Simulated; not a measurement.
# Tl on the Mg site in MgF₂: how the atoms around it move

Tl on the Mg site in MgF₂, a crystal with space group P4₂/mnm: neutral, in a supercell of 72 atoms whose total spin moment was set to 1 μB. The atoms were relaxed with PBEsol.

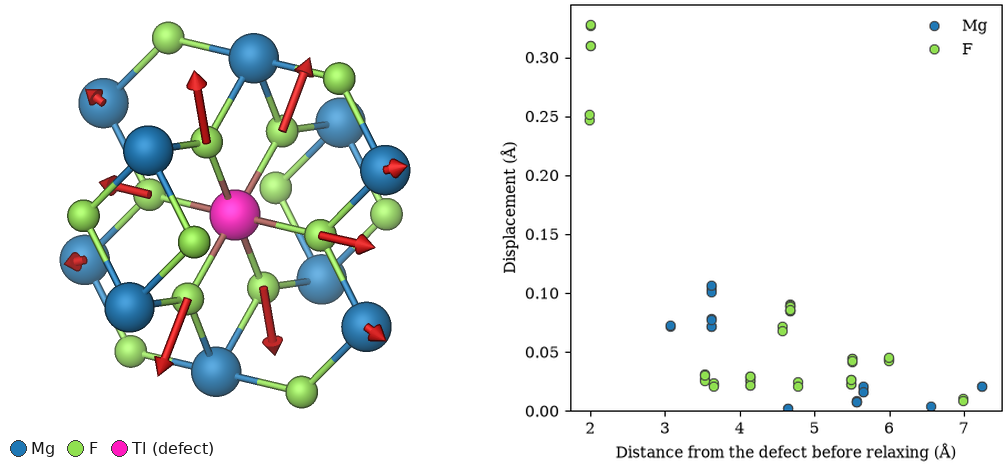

Left: the surroundings of the defect before relaxing, with arrows 5 times as long as the displacements. Right: how far each other atom moves.

The nearest neighbours of the Tl atom are six F. Their distance from it grows from 2.00 to 2.29 Å on average. They don't all do so alike: afterwards they lie between 2.24 and 2.32 Å away. The largest displacement of another atom is 0.33 Å; beyond 4.6 Å, half the shortest distance between a defect and its periodic image, no atom moves by more than 0.10 Å.

Measured cost: 2.3 min on 4 threads of Arm Neoverse V1, shared host (relaxation of atoms, PBEsol, spin-polarised, Mg23TlF48, 72 atoms, k-mesh 1×1×1, cutoff 420 eV).
